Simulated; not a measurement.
# Infrared spectrum of Rb₂Te from first principles

Rb₂Te in the cubic space group Fm3̄m, with a = 8.286 Å. Zone-centre modes computed with LDA by linear response. Each line is drawn with a width of 4 cm⁻¹, chosen for the plot; the lines are those of transverse modes, and the longitudinal ones of polar modes lie higher.

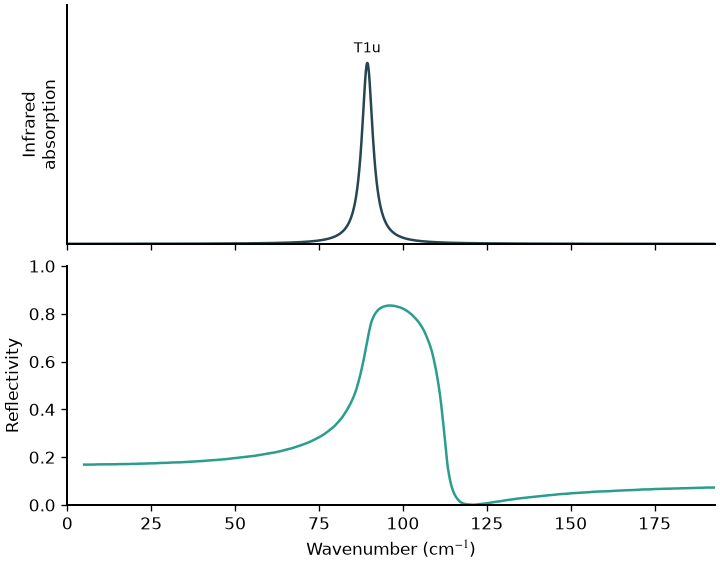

Of the 9 modes at the zone centre three are acoustic. The other 6 lie at two frequencies. Only the T1u mode at 89.4 cm⁻¹ shows in the infrared spectrum. The vibrations raise the dielectric constant from 3.62 (electrons alone) to 5.74. By the Lyddane–Sachs–Teller relation the longitudinal partner of the single infrared mode then lies at 113 cm⁻¹. More than 80 % of the light is reflected from about 90 to 100 cm⁻¹: the reststrahlen band. The reflectivity treats each mode as an oscillator whose damping is assumed to be 2 % of its frequency.

The run says nothing on whether this crystal structure is the stable one.

Cost of the run (DFPT phonons, LDA, Rb2Te, 3 atoms, k-mesh 6×6×6, cutoff 1120 eV): 3.2 min of wall time on 4 threads of Arm Neoverse N1, shared host.
